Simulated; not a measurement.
## Single-point calculation, with input and output: C₂HO (charge +1)

The run: single-point calculation of C₂HO, charge +1. Method and program: RKS PBE-D4/def2-TZVPP.

The geometry is a minimum found at another level. The geometry comes from this level: PBE0-D4/def2-TZVP.

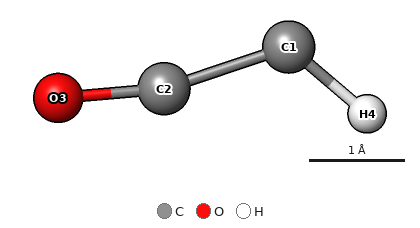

Figure 1. The structure (ball-and-stick view, seen on its broad side; atoms are numbered from 1 in the order of the input). Bond lengths as drawn: C–C 1.39 Å, C–H 1.10 Å and C–O 1.13 Å.

Input file
```yaml
crystal:
  periodic: [false, false, false]
  atoms:
    - {symbol: C, position_ang: [0.771902, -0.169542, 0.292787]}
    - {symbol: C, position_ang: [-0.404036, 0.369911, -0.217521]}
    - {symbol: O, position_ang: [-1.214738, 1.031051, -0.635634]}
    - {symbol: H, position_ang: [0.846872, -1.231420, 0.560368]}
basis:
  gaussian: {orbitals: def2-TZVPP}
total_charge: 1
hamiltonian: {xc: pbe, dispersion: d4}
```

Machine: 2 threads of Arm Neoverse V2, 23 GiB of memory available, shared host.

Launch command:
```bash
dft run in.yaml --threads 2 --pin off --events-out ev --progress --plain --max-ram 4352MiB
```

What the program printed
```
Functional definition: PBE
  name "PBE"
  cite "Perdew, Burke & Ernzerhof, Phys. Rev. Lett. 77, 3865 (1996) doi:10.1103/PhysRevLett.77.3865"
  parent pbe
  parameter kappa = 0.804
  parameter beta = 0.06672455060314922
  exchange = pbe_x(kappa = kappa, mu = beta*pi^2/3)
  correlation = pbe_c(beta = beta)
570 factors; their error is unknown
mean field evaluation 1: about -4109.3593 eV, gradient 7.9e1 eV
mean field evaluation 2: about -3952.3670 eV, gradient 2.2e2 eV
mean field evaluation 4: about -4119.6652 eV, gradient 1.3e1 eV
mean field evaluation 8: about -4120.0905 eV, gradient 1.5e0 eV
mean field evaluation 16: about -4120.0831 eV, gradient 2.1e-2 eV
mean field -4120.08311679 eV, -151.4102618493 hartree, gradient 4.7e-5 eV, S^2 0.000000; 1 other end points of the search recorded, 0 dependent functions left out
reference -4120.08314202 eV, -151.4102627768 hartree; 10, 10 occupied and 97, 97 virtual orbitals, 570 factors
Total energy: -4120.11416172 eV, -151.4114027296 hartree
```

Summary

| quantity | value |
| --- | --- |
| outcome | converged |
| total energy | −4120.1142 eV |
| mean-field energy | −4120.0831 eV |
| dispersion energy | −0.0310 eV |
| SCF solution under orbital rotations | stable |
| wall time | 0.8 s (CPU time 1.4 s) |
| peak memory | 0.09 GiB |
